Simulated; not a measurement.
## B_i (void) (−1) in a 108-atom cell of SiC (P6_3mc)

How does the lattice of SiC (P6_3mc) respond to B_i (void) at charge −1, and which states lie at the filling edge? The model is a cell of 108 host atoms with 1 B put in.

Method: plane-wave PAW DFT, r2SCAN; relaxation and single points of a defect supercell at fixed charge in a uniform background.

## 1. Set-up

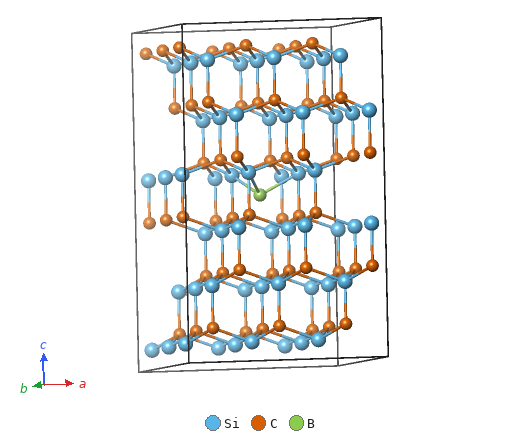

The cell as given, slightly off an axis (silicon blue, carbon orange, boron green).

The cell holds 109 atoms: 54 Si, 54 C and 1 B. Its edges and angles: a = 9.236 Å, b = 9.236 Å, c = 15.108 Å, α = 90.0°, β = 90.0°, γ = 120.0°. It derives from SiC (space group P6_3mc). Nearest the centre at fractional (0.111, 0.222, 0.437): B109 at 0.00 Å, Si5 at 2.01 Å, Si53 at 2.01 Å, Si17 at 2.01 Å, C8 at 2.01 Å, C56 at 2.01 Å, C20 at 2.01 Å, Si74 at 2.37 Å. The cell carries charge −1.

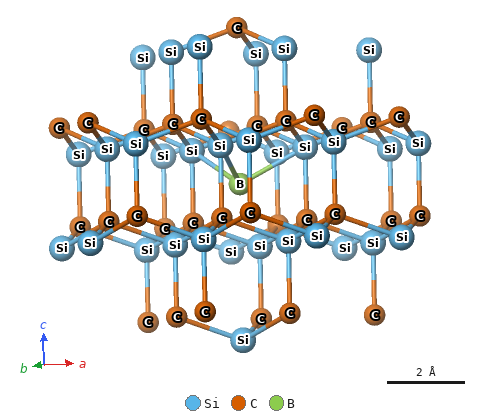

The atoms within 5 Å of the centre.

Known beforehand: the electronic dielectric constant, (7.09, 7.09, 7.35), and the static one, (10.43, 10.43, 10.95), computed on the host (DFPT, PBEsol, on the r2SCAN cell), and a cell off the functional's own equilibrium shifts the ionic part.

The cell's shortest repeat is 9.2 Å.

## 2. Relaxing the atoms, r2SCAN

Each atom starts 0.05 Å or so off its site in a random direction: a symmetric start keeps its symmetry, and would miss off-centre moves and Jahn–Teller distortions. Forces are taken at one point at (¼, ¼, ¼). The cell holds 1 electron more than the neutral one, with a uniform background that keeps it neutral on the whole.

Input file qm1.relax/input.yaml:

```yaml
crystal:
  lattice:
    - [9.23599493, 0.0, 0.0]
    - [-4.61799746, 7.99860624, 0.0]
    - [0.0, 0.0, 15.1078644]
  atoms:
    - { symbol: Si, position: [0.11111111, 0.22222222, 0.8329854] }
    - { symbol: Si, position: [0.22222222, 0.11111111, 0.3329854] }
    - { symbol: Si, position: [0.22222222, 0.11111111, 0.66650102] }
    - { symbol: Si, position: [0.11111111, 0.22222222, 0.16650102] }
    - { symbol: Si, position: [0.0, 0.0, 0.49972248] }
[... 2 atom lines left out ...]
    - { symbol: C, position: [0.0, 0.0, 0.37436694] }
    - { symbol: C, position: [0.11111111, 0.22222222, 0.70799668] }
    - { symbol: C, position: [0.22222222, 0.11111111, 0.20799668] }
    - { symbol: C, position: [0.22222222, 0.11111111, 0.54152848] }
[... 2 atom lines left out ...]
    - { symbol: Si, position: [0.22222222, 0.44444444, 0.3329854] }
    - { symbol: Si, position: [0.22222222, 0.44444444, 0.66650102] }
[... 1 atom line left out ...]
    - { symbol: Si, position: [0.0, 0.33333333, 0.49972248] }
[... 2 atom lines left out ...]
    - { symbol: C, position: [0.0, 0.33333333, 0.37436694] }
[... 1 atom line left out ...]
    - { symbol: C, position: [0.22222222, 0.44444444, 0.20799668] }
    - { symbol: C, position: [0.22222222, 0.44444444, 0.54152848] }
[... 2 atom lines left out ...]
    - { symbol: Si, position: [0.22222222, 0.77777778, 0.3329854] }
[... 2 atom lines left out ...]
    - { symbol: Si, position: [0.0, 0.66666667, 0.49972248] }
[... 2 atom lines left out ...]
    - { symbol: C, position: [0.0, 0.66666667, 0.37436694] }
[... 2 atom lines left out ...]
    - { symbol: C, position: [0.22222222, 0.77777778, 0.54152848] }
[... 2 atom lines left out ...]
    - { symbol: Si, position: [0.55555556, 0.11111111, 0.3329854] }
[... 2 atom lines left out ...]
    - { symbol: Si, position: [0.33333333, 0.0, 0.49972248] }
[... 2 atom lines left out ...]
    - { symbol: C, position: [0.33333333, 0.0, 0.37436694] }
[... 2 atom lines left out ...]
    - { symbol: C, position: [0.55555556, 0.11111111, 0.54152848] }
[... 2 atom lines left out ...]
    - { symbol: Si, position: [0.55555556, 0.44444444, 0.3329854] }
[... 2 atom lines left out ...]
    - { symbol: Si, position: [0.33333333, 0.33333333, 0.49972248] }
[... 2 atom lines left out ...]
    - { symbol: C, position: [0.33333333, 0.33333333, 0.37436694] }
[... 2 atom lines left out ...]
    - { symbol: C, position: [0.55555556, 0.44444444, 0.54152848] }
[... 2 atom lines left out ...]
    - { symbol: Si, position: [0.55555556, 0.77777778, 0.3329854] }
[... 2 atom lines left out ...]
    - { symbol: Si, position: [0.33333333, 0.66666667, 0.49972248] }
[... 2 atom lines left out ...]
    - { symbol: C, position: [0.33333333, 0.66666667, 0.37436694] }
[... 2 atom lines left out ...]
    - { symbol: C, position: [0.55555556, 0.77777778, 0.54152848] }
[... 2 atom lines left out ...]
    - { symbol: Si, position: [0.88888889, 0.11111111, 0.3329854] }
    - { symbol: Si, position: [0.88888889, 0.11111111, 0.66650102] }
[... 1 atom line left out ...]
    - { symbol: Si, position: [0.66666667, 0.0, 0.49972248] }
[... 2 atom lines left out ...]
    - { symbol: C, position: [0.66666667, 0.0, 0.37436694] }
[... 1 atom line left out ...]
    - { symbol: C, position: [0.88888889, 0.11111111, 0.20799668] }
    - { symbol: C, position: [0.88888889, 0.11111111, 0.54152848] }
[... 2 atom lines left out ...]
    - { symbol: Si, position: [0.88888889, 0.44444444, 0.3329854] }
[... 2 atom lines left out ...]
    - { symbol: Si, position: [0.66666667, 0.33333333, 0.49972248] }
[... 2 atom lines left out ...]
    - { symbol: C, position: [0.66666667, 0.33333333, 0.37436694] }
[... 2 atom lines left out ...]
    - { symbol: C, position: [0.88888889, 0.44444444, 0.54152848] }
[... 2 atom lines left out ...]
    - { symbol: Si, position: [0.88888889, 0.77777778, 0.3329854] }
[... 2 atom lines left out ...]
    - { symbol: Si, position: [0.66666667, 0.66666667, 0.49972248] }
[... 2 atom lines left out ...]
    - { symbol: C, position: [0.66666667, 0.66666667, 0.37436694] }
[... 2 atom lines left out ...]
    - { symbol: C, position: [0.88888889, 0.77777778, 0.54152848] }
[... 1 atom line left out ...]
    - { symbol: B, position: [0.111111, 0.222222, 0.437048] }
  host:
    repeats: [3, 3, 1]
    atoms:
      - { symbol: Si, position: [0.33333333, 0.66666667, 0.8329854] }
      - { symbol: Si, position: [0.66666667, 0.33333333, 0.3329854] }
      # ... 10 more atoms of the perfect host
total_charge: -1
basis:
  ecutwfc: 500
  xc_grid: 2
hamiltonian:
  xc: r2scan
  pseudopotentials: { kind: paw, paw: { folder: soft_1 } }
kpoints:
  mp_grid: { grid: [1, 1, 1], shift: [0.25, 0.25, 0.25] }
scf:
  occupations: { method: fixed }
  max_iter: 80
output:
  forces: true
  charged_corrections:
    epsilon: [7.09, 7.09, 7.35]
    static_epsilon: [10.43, 10.43, 10.95]
    defect_position: [0.111111, 0.222222, 0.437048]
relax:
  f_tol: 0.02
  max_steps: 80
  random_displacement: { amplitude: 0.05, seed: 580 }
checkpoint:
  write: "../qm1.relax.run"
  compress: false
  write_wavefunctions: true
  write_every: 100000
```

On the command line:

```
> dft run input.yaml --threads 4 --pin off --max-ram 15073MiB --backend cpu --events-out ev --progress --plain --runs-dir out
```

Numbers of over 12 decimals in the logs are rounded to 6 here.

Log:

```text
[... repeated set-up lines and file paths are left out, and long positions are rounded to six places ...]
Engine: dft, aarch64-unknown-linux-gnu
Pseudopotentials: kind: paw
Pseudopotential: Si, paw, valence charge 4, recommended cutoff 500 eV (meta_gga), soft_1/Si.paw
Pseudopotential: C, paw, valence charge 4, recommended cutoff 500 eV (meta_gga), soft_1/C.paw
Pseudopotential: B, paw, valence charge 3, recommended cutoff 500 eV (meta_gga), soft_1/B.paw
Functional definition: r2SCAN
  parameter k0 = 0.174
  parameter k1 = 0.065
  parameter a1 = 4.9479
  exchange = r2scan_x(k0 = k0, k1 = k1, a1 = a1)
  correlation = r2scan_c
Crystal: 109 atoms, lattice volume = 1116.095 Å³
Basis set: ecut = 500 eV, 28399 PW (Γ), exchange–correlation on 144×144×240 points (8 copies of the dense FFT grid, shifted against one another)
Bands: 327, of which v1, the nominal top of the filled ones, is band 218 counted from 1 (217 counted from 0)
Symmetry: 1 space group operations
k-points: 1
Non-local potential: Si, projectors of the file, l = 0: 2, l = 1: 2, l = 2: 1
Non-local potential: C, projectors of the file, l = 0: 2, l = 1: 2, l = 2: 1
Non-local potential: B, projectors of the file, l = 0: 2, l = 1: 2, l = 2: 1
PAW form: soft (Blöchl's): semilocal exchange-correlation on the pseudo side does not see the compensation charge
PAW frozen core: Si, regenerated for the run's functional (the file was generated under x = pbe(κ = 0.804, μ = 0.219515), c = pbe(β = 0.066725))
PAW frozen core: C, regenerated for the run's functional (the file was generated under x = pbe(κ = 0.804, μ = 0.219515), c = pbe(β = 0.066725))
PAW frozen core: B, regenerated for the run's functional (the file was generated under x = pbe(κ = 0.804, μ = 0.219515), c = pbe(β = 0.066725))
PAW one-centre angular grid: Si, 302 points (default); XC on 160 Gauss nodes
PAW one-centre angular grid: C, 302 points (default); XC on 219 of its mesh's 2255 points in the sphere
PAW one-centre angular grid: B, 302 points (default); XC on 223 of its mesh's 2233 points in the sphere
Initial density: superposition of atomic densities (chi_scale 0.1, normalization cell, long waves kept (reshape's long-wave potential 0.08 eV rms))
Initial wavefunctions: pseudopotential atomic-orbital guess
Functional: x = r2scan, c = r2scan; τ floored in thin density (d = 2e-4 eV/Å³)
SCF iter   1: F=—  HF=-48324.277210 eV  |F-HF|=—  |Δ(HF+E_count)|=         —  Δρ=1.31e-1  dr2=2.36e2  dr2_τ=2.73e1  ethr=3.10e-3  ⟨swp⟩=5.0  Hψ=1128  notcnv=0  defer=103
preconditioner: auto → Resta (q_TF=auto, 2.333 Å⁻¹)  ε∞=3.9  [insulator: Δε(μ)=0.241 eV  Ē_g=13.619 eV  n_scr=244 (ndim 8)  ℏωp=23.2 eV  f_vac=0.000  ε∞_Penn≈3.9]
SCF iter   2: F=—  HF=-48266.622494 eV  |F-HF|=—  |Δ(HF+E_count)|=    5.77e1  Δρ=4.83e-2  dr2=2.51e1  dr2_τ=2.67e0  ethr=3.10e-3  ⟨swp⟩=3.0  Hψ=685  notcnv=0  defer=104
SCF iter   3: F=—  HF=-48268.219852 eV  |F-HF|=—  |Δ(HF+E_count)|=    1.60e0  Δρ=2.01e-2  dr2=5.39e0  dr2_τ=1.53e-1  ethr=3.10e-3  ⟨swp⟩=3.0  Hψ=511  notcnv=0  defer=105
SCF iter   4: F=—  HF=-48268.695290 eV  |F-HF|=—  |Δ(HF+E_count)|=   4.75e-1  Δρ=8.84e-3  dr2=3.21e0  dr2_τ=7.90e-2  ethr=1.24e-3  ⟨swp⟩=4.0  Hψ=507  notcnv=0  defer=107
SCF iter   5: F=—  HF=-48268.468090 eV  |F-HF|=—  |Δ(HF+E_count)|=   2.27e-1  Δρ=2.25e-3  dr2=4.98e-1  dr2_τ=4.07e-3  ethr=7.35e-4  ⟨swp⟩=3.0  Hψ=341  notcnv=0  defer=107
SCF iter   6: F=—  HF=-48268.425546 eV  |F-HF|=—  |Δ(HF+E_count)|=   4.25e-2  Δρ=1.37e-3  dr2=3.51e-2  dr2_τ=8.62e-4  ethr=1.14e-4  ⟨swp⟩=3.0  Hψ=236  notcnv=0  defer=107
SCF iter   7: F=—  HF=-48268.427754 eV  |F-HF|=—  |Δ(HF+E_count)|=   2.21e-3  Δρ=5.87e-4  dr2=1.51e-2  dr2_τ=3.73e-4  ethr=8.05e-6  ⟨swp⟩=3.0  Hψ=450  notcnv=0  defer=107
SCF iter   8: F=—  HF=-48268.426585 eV  |F-HF|=—  |Δ(HF+E_count)|=   1.17e-3  Δρ=2.44e-4  dr2=3.02e-3  dr2_τ=2.42e-5  ethr=3.46e-6  ⟨swp⟩=2.0  Hψ=230  notcnv=0  defer=107
SCF iter   9: F=—  HF=-48268.425827 eV  |F-HF|=—  |Δ(HF+E_count)|=   7.58e-4  Δρ=9.22e-5  dr2=3.47e-4  dr2_τ=3.61e-6  ethr=6.92e-7  ⟨swp⟩=2.0  Hψ=329  notcnv=0  defer=107
SCF iter  10: F=—  HF=-48268.425789 eV  |F-HF|=—  |Δ(HF+E_count)|=   3.73e-5  Δρ=2.52e-5  dr2=1.15e-5  dr2_τ=7.71e-7  ethr=7.96e-8  ⟨swp⟩=2.0  Hψ=461  notcnv=0  defer=107
SCF iter  11: F=-48268.425788 eV  HF=-48268.425789 eV  |F-HF|=3.01e-7  |Δ(HF+E_count)|=   9.65e-7  Δρ=5.46e-6  dr2=5.41e-7  dr2_τ=1.41e-8  ethr=2.29e-9  ⟨swp⟩=4.0  Hψ=931  notcnv=0
SCF 1 converged in 11 iterations: F = -48268.425788 eV  dr2 = 5.41e-7
  greatest PAW one-centre occupation: 0.673 electrons in one spin orbital (limit 2), on the C atom at site 58 (counted from 0), in its partial waves of l = 0
relax step   1: F+E_penalty+E_count = -48268.42578822 eV  Δ(F+E_penalty+E_count) = +0.000e0 eV  max|allowed force component| = 3.215e0 eV/Å  Δτ_max = 0.0000 Å  (11 SCF iters, dr2 threshold 1.00e-5 eV, accepted)
[... the SCF cycles and remarks between the steps are left out from here to the last step ...]
relax step   2: F+E_penalty+E_count = -48271.92238688 eV  Δ(F+E_penalty+E_count) = -3.497e0 eV  max|allowed force component| = 3.459e0 eV/Å  Δτ_max = 0.1128 Å  (6 SCF iters, dr2 threshold 1.00e-4 eV, accepted)
relax step   3: F+E_penalty+E_count = -48273.48233466 eV  Δ(F+E_penalty+E_count) = -1.560e0 eV  max|allowed force component| = 1.952e0 eV/Å  Δτ_max = 0.1963 Å  (6 SCF iters, dr2 threshold 1.00e-4 eV, accepted)
relax step   4: F+E_penalty+E_count = -48273.73631851 eV  Δ(F+E_penalty+E_count) = -2.540e-1 eV  max|allowed force component| = 4.501e-1 eV/Å  Δτ_max = 0.1834 Å  (5 SCF iters, dr2 threshold 1.00e-4 eV, accepted)
relax step   5: F+E_penalty+E_count = -48273.75382059 eV  Δ(F+E_penalty+E_count) = -1.750e-2 eV  max|allowed force component| = 4.088e-1 eV/Å  Δτ_max = 0.0661 Å  (5 SCF iters, dr2 threshold 1.27e-5 eV, accepted)
relax step   6: F+E_penalty+E_count = -48273.78044590 eV  Δ(F+E_penalty+E_count) = -2.663e-2 eV  max|allowed force component| = 1.470e-1 eV/Å  Δτ_max = 0.0298 Å  (5 SCF iters, dr2 threshold 1.04e-5 eV, accepted)
relax step   7: F+E_penalty+E_count = -48273.79014790 eV  Δ(F+E_penalty+E_count) = -9.702e-3 eV  max|allowed force component| = 2.431e-2 eV/Å  Δτ_max = 0.0080 Å  (5 SCF iters, dr2 threshold 2.79e-6 eV, accepted)
SCF iter   1: F=—  HF=-48273.790964 eV  |F-HF|=—  |Δ(HF+E_count)|=         —  Δρ=1.73e-4  dr2=3.39e-4  dr2_τ=3.22e-4  ethr=7.98e-7  ⟨swp⟩=5.0  Hψ=625  notcnv=0  defer=107
SCF iter   2: F=—  HF=-48273.790960 eV  |F-HF|=—  |Δ(HF+E_count)|=   4.00e-6  Δρ=9.88e-5  dr2=1.01e-4  dr2_τ=7.79e-7  ethr=7.77e-8  ⟨swp⟩=2.0  Hψ=454  notcnv=0  defer=107
SCF iter   3: F=—  HF=-48273.790938 eV  |F-HF|=—  |Δ(HF+E_count)|=   2.17e-5  Δρ=1.67e-5  dr2=7.84e-6  dr2_τ=2.13e-7  ethr=2.32e-8  ⟨swp⟩=2.0  Hψ=424  notcnv=0  defer=105
SCF iter   4: F=—  HF=-48273.790503 eV  |F-HF|=—  |Δ(HF+E_count)|=   4.36e-4  Δρ=7.11e-6  dr2=8.39e-7  dr2_τ=1.76e-8  ethr=1.80e-9  ⟨swp⟩=2.0  Hψ=348  notcnv=0  defer=105
SCF iter   5: F=-48273.790503 eV  HF=-48273.790503 eV  |F-HF|=4.98e-9  |Δ(HF+E_count)|=   1.10e-7  Δρ=2.22e-6  dr2=6.62e-8  dr2_τ=2.14e-9  ethr=2.29e-11  ⟨swp⟩=3.0  Hψ=1153  notcnv=0
SCF 8 converged in 5 iterations: F = -48273.790503 eV  dr2 = 6.62e-8
relax step   8: F+E_penalty+E_count = -48273.79050264 eV  Δ(F+E_penalty+E_count) = -3.547e-4 eV  max|allowed force component| = 1.586e-2 eV/Å  Δτ_max = 0.0019 Å  (5 SCF iters, accepted)
NSCF: frozen V_eff on 1 k-points
the band table was solved once a step of the walk had ended and its energy, with any forces and stress, was formed, with the checks that follow a solve (1742 applications of the Hamiltonian). They found nothing against the state; [...]
iter 1 solved again at ethr=1.52e-11 eV; its pass at ethr=3.10e-3 eV (dr2=6.62e-8 eV) is discarded
SCF iter   1: F=—  HF=-48273.790503 eV  |F-HF|=—  |Δ(HF+E_count)|=         —  Δρ=2.22e-6  dr2=6.63e-8  dr2_τ=2.14e-9  ethr=1.52e-11  ⟨swp⟩=1.0  Hψ=911  notcnv=0
SCF iter   2: F=-48273.790503 eV  HF=-48273.790503 eV  |F-HF|=1.00e-8  |Δ(HF+E_count)|=   1.13e-8  Δρ=1.33e-6  dr2=1.51e-8  dr2_τ=3.63e-10  ethr=1.52e-11  ⟨swp⟩=3.0  Hψ=713  notcnv=0
SCF 9 converged in 2 iterations: F = -48273.790503 eV  dr2 = 1.51e-8
NSCF: frozen V_eff on 1 k-points
the band table was solved once a step of the walk had ended and its energy, with any forces and stress, was formed, with the checks that follow a solve (1056 applications of the Hamiltonian). They found nothing against the state; [...]
SCF converged after 2 iterations
Free energy (F): -48273.790503 eV
Harris-Foulkes:  -48273.790503 eV  (|F-HF|=1.00e-8)
Internal energy: -48273.790503 eV  (E = F + TS)
E sigma→0 (E₀):  -48273.790503 eV
Fermi energy:    12.061228 eV
--- Per-component energies (eV) ---
  E_band       = 1409.182933
  E_kinetic    = 7287.521929
  E_local      = -5145.472433  (includes V_loc(G=0)·N_el)
  E_nonlocal   = 2389.020060
  E_hartree    = 1755.552636
  E_xc         = -5523.432674
  E_vxc        = -6424.946622  (∫ρ·V_xc dr)
  E_paw        = -33554.439285  (= ΣΔE_a)
  E_vpaw       = -507.992301  (= ΣTr[D̂ρ^β])
  E_aug_tail   = 0.000799  (compensation charges beyond the density's cutoff)
  E_vtau       = 299.946044  (kinetic-family band-sum trace: ∫τ·v_τ [+ j·A + Jᵃ·Aᵃ] dr)
  E_ewald      = -15477.057916
  E_core_change = -5.483619  (= ΣΔE_core)
  E_smearing   = -0.000000  (= −TS)
  E_closure    = -0.000000  (closes the sum)
  E_deformation_potential = -18.203055  (in the stress; not in F)
  Σ components = -48273.790503   (vs F -48273.790503, Δ=0.00e0)
--- Forces (eV/Å), atoms counted from 1 ---
  atom   1  Si    -0.00060228     0.00124188    -0.00304370
  atom   2  Si    -0.00027094    -0.00348743    -0.00234285
  [... 2 atoms left out ...]
  atom   5  Si     0.00007920    -0.01588261     0.00215559
  [... 2 atoms left out ...]
  atom   8  C     -0.00308736     0.00480707     0.00421461
  [... 5 atoms left out ...]
  atom  14  Si     0.00327680    -0.00598341     0.00675990
  [... 2 atoms left out ...]
  atom  17  Si    -0.00196113     0.00202337    -0.00333463
  [... 2 atoms left out ...]
  atom  20  C     -0.00120698     0.00177463    -0.00265493
  [... 32 atoms left out ...]
  atom  53  Si     0.00591999     0.00406300    -0.00218807
  [... 2 atoms left out ...]
  atom  56  C     -0.00565386     0.00429236     0.00431896
  [... 17 atoms left out ...]
  atom  74  Si     0.00719124     0.00010856     0.00829307
  [... 34 atoms left out ...]
  atom 109  B      0.00500196    -0.00232343    -0.00009779
  max |Σ_I F_I| component: 3.10e-2 eV/Å
--- Charged-cell corrections in eV (Makov–Payne, q = -1.000 e, ε = [10.430, 10.430, 10.950]) ---
  F (periodic)     = -48273.790503  (uncorrected; the corrections below are reported, never added to it)
  E_corr1          = +0.166523  (monopole, q²α_M/2ε̄L, of the cell on which ε is isotropic)
  F Makov-Payne    = -48273.623980  (F + E_corr1; no measured alignment; for a localised charge, not one spread in a band: unchecked)
  no potential alignment in this run, which stands beside a crystal: run the host's input off dft write-host-input, and read the two finished runs by dft place-levels (neither reads a slab, a wire or a sheet, whose cell leaves a vacuum)
--- Band table (eV) ---
  k-point 0: bands = ["-7.0007", "-6.2638", "-6.0649", "-5.9203", [... 319 left out ...] "18.1764", "18.1953", "18.2163", "18.2687"]
--- Relaxed structure (8 steps of the walk, 8 accepted, 0 SCFs on fresh bases) ---
  F+E_penalty+E_count = -48273.79050264 eV   max|allowed force component| = 1.586e-2 eV/Å
  atoms:
    - { symbol: Si, position: [0.112742, 0.221425, 0.834140] }
    - { symbol: Si, position: [0.226637, 0.104241, 0.327119] }
    [... 2 atoms left out ...]
    - { symbol: Si, position: [0.003052, 0.010091, 0.502225] }
    [... 2 atoms left out ...]
    - { symbol: C, position: [0.001836, 0.010882, 0.374966] }
    [... 5 atoms left out ...]
    - { symbol: Si, position: [0.225858, 0.458246, 0.327427] }
    [... 2 atoms left out ...]
    - { symbol: Si, position: [0.003848, 0.328377, 0.502508] }
    [... 2 atoms left out ...]
    - { symbol: C, position: [0.002069, 0.329571, 0.375065] }
    [... 32 atoms left out ...]
    - { symbol: Si, position: [0.322808, 0.329443, 0.502351] }
    [... 2 atoms left out ...]
    - { symbol: C, position: [0.319650, 0.328946, 0.375151] }
    [... 17 atoms left out ...]
    - { symbol: Si, position: [0.873712, 0.105848, 0.327408] }
    [... 34 atoms left out ...]
    - { symbol: B, position: [0.108290, 0.223702, 0.404619] }
```

Run time: 3.9 min. Hardware: 4 threads of Arm Neoverse V2, shared host; peak memory 3 GiB; 15 min of CPU time.

(Part 1 of 2 ends here.)

[Logs are printed without paths, hosts, clocks, repeated set-up lines and the standing remarks that a program may print on its own settings, such as how far it seeks lower states.]

[Hosts, paths, dates, database ids (printed as entryN), source tags and the programs' standing remarks are cut or masked in the printed files.]

[A defect's name tells the site on which it was built; relaxed atoms can leave that site.]

[For some hosts the program warned that the k-mesh of the response run may be too coarse for force constants and the static dielectric constant; such warnings are not shown here.]
